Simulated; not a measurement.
**Run report: Hg, single-point calculation**

System: Hg (I4₁/amd, 2 atoms in the cell).
Method: DFT PBE, scalar-relativistic, plane waves, PAW, no spin polarisation.

The structure derives from a Materials Project entry. It belongs to a series of runs on one base structure; here: the database's cell and atoms. Figures and captions count atoms from 1; the log counts them from 0 in places.

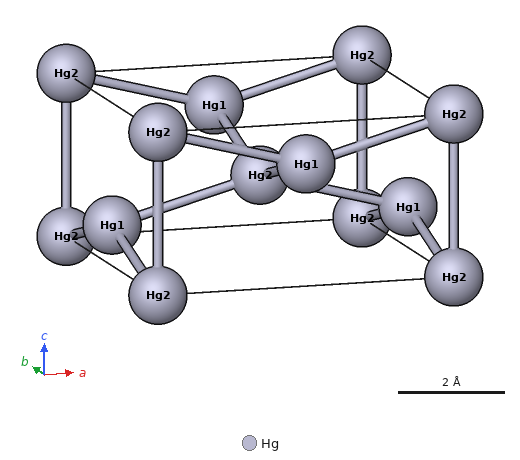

Figure 1. The input geometry (ball-and-stick view of the cell 2 times as large as that of the calculation, set on its symmetry axes, seen slightly off an axis; atoms are numbered from 1 in the order of the input). Near neighbours in the crystal (not all of them lie inside the picture): Hg has 6 Hg at 3.03 to 3.15 Å.

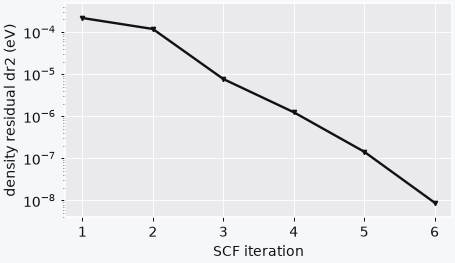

Figure 2. Convergence of the self-consistent field: density residual dr2 against the SCF iteration. The residual falls at every step.

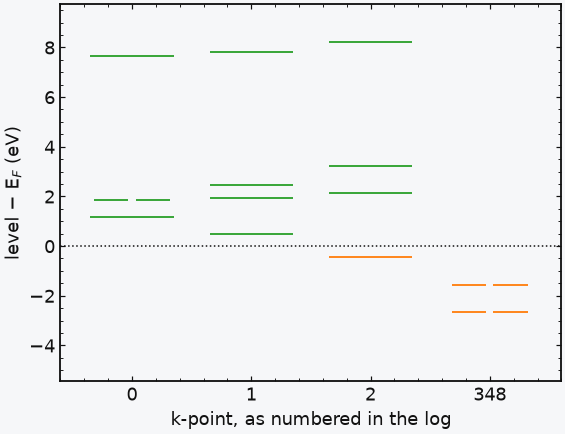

Figure 3. Kohn–Sham levels near the Fermi level (dotted) at the few k-points that the log prints; levels within 0.02 eV of each other stand side by side. The system is metallic on the full mesh.

The input and output of the run follow.

## The input
```yaml
crystal:
  lattice:
    - [-2.92975414, 2.92975414, 1.57255255]
    - [2.92975414, -2.92975414, 1.57255255]
    - [2.92975414, 2.92975414, -1.57255255]
  atoms:
    - { symbol: Hg, position: [0.75, 0.25, 0.5] }
    - { symbol: Hg, position: [0.0, 0.0, 0.0] }
basis:
  ecutwfc: 420
kpoints:
  mp_grid: { grid: [16, 16, 16] }
hamiltonian:
  xc: pbe
scf:
  occupations: { method: gaussian, width: 0.1 }
output:
  forces: true
  stress: true
  eigenvalues: true
  populations: true
```

Command:
```bash
dft run input.yaml --threads 1 --pin off --max-ram 2560MiB --backend cpu --events-out ev --progress --plain --runs-dir out
```

## What the program printed
```
Engine: dft, aarch64-unknown-linux-gnu
Pseudopotentials: kind: paw
Pseudopotential: Hg, paw, valence charge 20, recommended cutoff 420 eV (normal), Hg.paw
Functional definition: PBE
  parameter kappa = 0.804
  parameter beta = 0.06672455060314922
  exchange = pbe_x(kappa = kappa, mu = beta*pi^2/3)
  correlation = pbe_c(beta = beta)
Crystal: 2 atoms, lattice volume = 53.992 Å³
Basis set: ecut = 420 eV, 1061 PW (Γ), exchange–correlation on 60×60×60 points (8 copies of the dense FFT grid, shifted against one another)
Bands: 24, of which v1, the nominal top of the filled ones, is band 20 counted from 1 (19 counted from 0)
Symmetry: 16 space group operations
Space group: I41/amd (ITA 141), of the structure as read, at distance tolerance 3.8e-5 Å
k-points: 349 of 4096
Non-local potential: Hg, projectors of the file, l = 0: 3, l = 1: 2, l = 2: 2, l = 3: 1
PAW form: soft (Blöchl's): semilocal exchange-correlation on the pseudo side does not see the compensation charge
PAW one-centre angular grid: Hg, 590 points (default); XC on 64 Gauss nodes
Initial density: superposition of atomic densities (neutral atoms: chi_scale 0, normalization atom), corrected by the library's trained network
Initial wavefunctions: pseudopotential atomic-orbital guess
Functional: x = pbe(κ = 0.804, μ = 0.2195149727645171), c = pbe(β = 0.06672455060314922)
SCF iter   1: F=—  HF=-27626.878579 eV  |F-HF|=—  |Δ(HF+E_count)|=         —  Δρ=7.17e-4  dr2=2.17e-4  ethr=1.77e-3  ⟨swp⟩=5.8  Hψ=32587  notcnv=0
preconditioner: auto → Kerker (q_TF=auto, 2.595 Å⁻¹)  [metal: Δε(μ)=0.027 eV  Ē_g=10.971 eV  σ=0.100 eV  W_gap=0.15  n_scr=16 (ndim 8)  ℏωp=24.8 eV  f_vac=0.001  D(μ)=0.52/eV (n_scr^D=0)]
SCF iter   2: F=—  HF=-27626.879901 eV  |F-HF|=—  |Δ(HF+E_count)|=   1.32e-3  Δρ=4.88e-4  dr2=1.19e-4  ethr=5.44e-7  ⟨swp⟩=2.5  Hψ=18865  notcnv=0
SCF iter   3: F=—  HF=-27626.880009 eV  |F-HF|=—  |Δ(HF+E_count)|=   1.09e-4  Δρ=1.20e-4  dr2=7.70e-6  ethr=2.98e-7  ⟨swp⟩=2.0  Hψ=12513  notcnv=0
SCF iter   4: F=—  HF=-27626.880022 eV  |F-HF|=—  |Δ(HF+E_count)|=   1.21e-5  Δρ=4.65e-5  dr2=1.25e-6  ethr=1.92e-8  ⟨swp⟩=2.2  Hψ=12591  notcnv=0
SCF iter   5: F=—  HF=-27626.880023 eV  |F-HF|=—  |Δ(HF+E_count)|=   1.00e-6  Δρ=1.63e-5  dr2=1.44e-7  ethr=3.13e-9  ⟨swp⟩=2.1  Hψ=12165  notcnv=0
SCF iter   6: F=-27626.880023 eV  HF=-27626.880023 eV  |F-HF|=7.35e-10  |Δ(HF+E_count)|=   1.41e-7  Δρ=3.85e-6  dr2=8.85e-9  ethr=2.50e-10  ⟨swp⟩=4.7  Hψ=30295  notcnv=0
SCF 1 converged in 6 iterations: F = -27626.880023 eV  dr2 = 8.85e-9
  greatest PAW one-centre occupation: 1.000 electrons in one spin orbital (limit 2), on the Hg atom at site 1 (counted from 0), in its partial waves of l = 0
SCF converged after 6 iterations
Free energy (F): -27626.880023 eV
Harris-Foulkes:  -27626.880023 eV  (|F-HF|=7.35e-10)
Internal energy: -27626.877421 eV  (E = F + TS)
E sigma→0 (E₀):  -27626.878722 eV
Entropy (-TS):   -0.002602 eV (-1.301 meV/atom)
Fermi energy:    12.489760 eV
--- Per-component energies (eV) ---
  E_band       = -865.343640
  E_kinetic    = 1208.991500
  E_local      = -5514.985643  (includes V_loc(G=0)·N_el)
  E_nonlocal   = 144.579074
  E_hartree    = 2353.515500
  E_xc         = -441.217294
  E_vxc        = -524.952289  (∫ρ·V_xc dr)
  E_paw        = -19889.995650  (= ΣΔE_a)
  E_vpaw       = -886.011702  (= ΣTr[D̂ρ^β])
  E_aug_tail   = 0.001851  (compensation charges beyond the density's cutoff)
  E_ewald      = -5487.766758
  E_smearing   = -0.002602  (= −TS)
  E_closure    = -0.000000  (closes the sum)
  Σ components = -27626.880023   (vs F -27626.880023, Δ=0.00e0)
--- Forces (eV/Å), atoms counted from 1 ---
  atom   1  Hg     0.00000000    -0.00000000     0.00000000
  atom   2  Hg    -0.00000000     0.00000000    -0.00000000
  max |Σ_I F_I| component: 1.73e-18 eV/Å
--- Stress (GPa, compression-positive) ---
        1.578032      -0.000000      -0.000000
       -0.000000       1.578032       0.000000
       -0.000000       0.000000       1.289063
  P = ⅓ Tr σ = 1.4817 GPa (14.817 kbar)
--- Band table (eV; the first three rows and the last of 349) ---
  k-point 0: bands = ["-102.2618", "-102.2596", "-50.7244", "-50.7244", "-50.6910", "-50.6900", "-50.6883", "-50.6883", "4.2208", "4.7768", "4.8945", "5.0538", "5.1485", "6.1700", "6.1700", "6.2002", "6.2002", "6.5919", "7.0110", "13.6495", "14.3568", "14.3568", "20.1626", "23.1704"]
  k-point 1: bands = ["-102.2618", "-102.2596", "-50.7242", "-50.7241", "-50.6917", "-50.6900", "-50.6886", "-50.6880", "4.2594", "4.7885", "4.9106", "5.0499", "5.1445", "6.1635", "6.1739", "6.2051", "6.2053", "6.5807", "6.9859", "12.9850", "14.4288", "14.9616", "20.2986", "22.9052"]
  k-point 2: bands = ["-102.2617", "-102.2597", "-50.7233", "-50.7231", "-50.6932", "-50.6898", "-50.6897", "-50.6875", "4.3735", "4.8235", "4.9575", "5.0394", "5.1344", "6.1424", "6.1848", "6.2180", "6.2202", "6.5489", "6.9162", "12.0475", "14.6404", "15.7143", "20.7129", "22.2898"]
  k-point 348: bands = ["-102.2607", "-102.2607", "-50.7278", "-50.7278", "-50.6905", "-50.6905", "-50.6852", "-50.6852", "4.9103", "4.9103", "5.1125", "5.1125", "5.9876", "5.9876", "6.2097", "6.2097", "6.2450", "6.2450", "9.8404", "9.8404", "10.9287", "10.9287", "22.7384", "22.7384"]
--- Löwdin populations: 2 sites ---
  site symbol       q [e]
     0     Hg     19.7463
     1     Hg     19.7463
  spilling = 0.012687 (of n_electrons = 40.000000)
```

## File populations.tsv
```
# site	symbol	l	j	q
# orbitals = lowdin
# n_electrons = 40.000000
# spilling = 0.012687
0	Hg	0_5S	-	1.999294
0	Hg	0_6S	-	1.772111
0	Hg	1_5P	-	5.999763
0	Hg	2_5D	-	9.975087
1	Hg	0_5S	-	1.999294
1	Hg	0_6S	-	1.772111
1	Hg	1_5P	-	5.999763
1	Hg	2_5D	-	9.975087
```

## Summary

| quantity | value |
| --- | --- |
| outcome | converged |
| space group (tolerance 0.01 Å) | I4₁/amd (141) |
| electrons treated | 40 |
| free energy | −27626.8800 eV |
| Fermi energy | 12.490 eV |
| gap on the k-point mesh | none (metallic) |
| pressure | 1.48 GPa |
| largest force (length of the vector) | under 0.001 eV/Å |
| hardware | 1 thread of Arm Neoverse V2, 24 GiB of memory available, shared host |
| wall time | 20 s |
| peak memory | 0.53 GiB |

## Remarks

Spin–orbit coupling is left out, which matters for Hg.
